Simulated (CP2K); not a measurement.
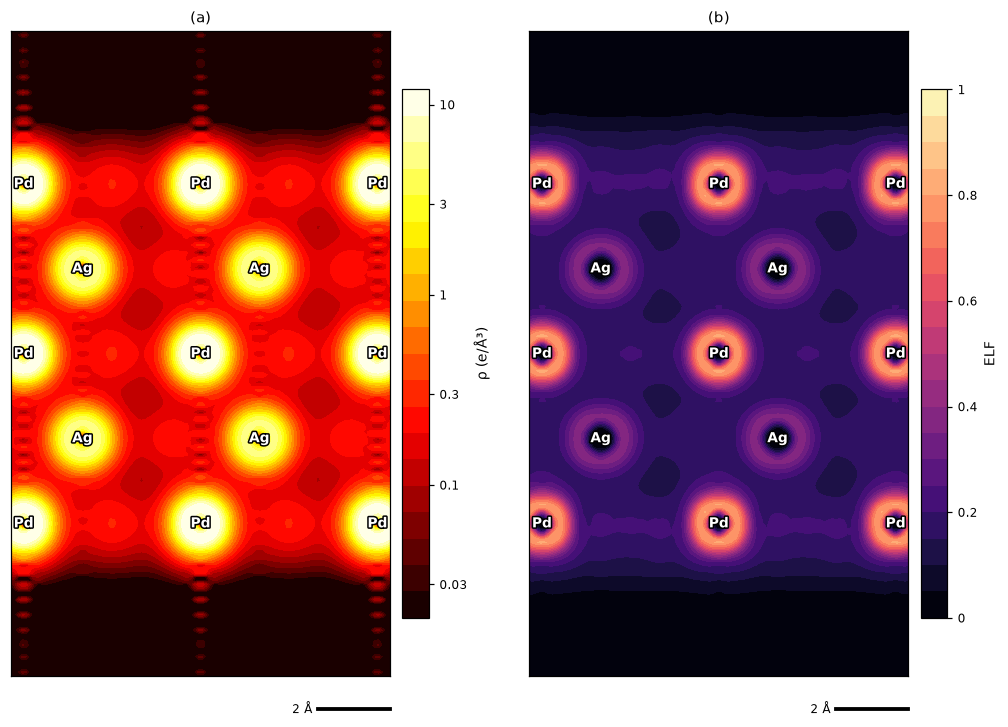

*Ag$_{2}$Pd$_{3}$ (slab). (a) valence electron density; (b) ELF on the (110) plane of the calculation cell, a cut from vacuum to vacuum.*

Method: CP2K 2026.2, Kohn-Sham DFT of a periodic cell, PBE with rVV10, GTH-PBE with UZH-DZVP basis.

Core electrons are replaced by pseudopotentials, and the valence fields are smoothed inside the atomic spheres.

> Read the bonding off the picture.

The section cuts through Pd and Ag sites.
Ag–Pd (2.85 Å): ρ at the midpoint is about 0.24 e/Å³; the ELF is about 0.15 at the midpoint; no shared electron pair shows on this line.
The density dies away to nearly zero in the vacuum.
The features right at Pd lie inside the core regions, where the map follows smoothed inner orbitals and isn't to be read closely.

The CP2K run behind this (5 atoms in its input) needed 93 s of wall time on 4 MPI ranks of AMD EPYC 9R45 (Zen 5). Launch command: `OMP_NUM_THREADS=1 mpirun -n 4 cp2k.psmp -i ag2pd3_scf.inp -o ag2pd3_scf.out`. The host was shared with other jobs, which can slow a run.
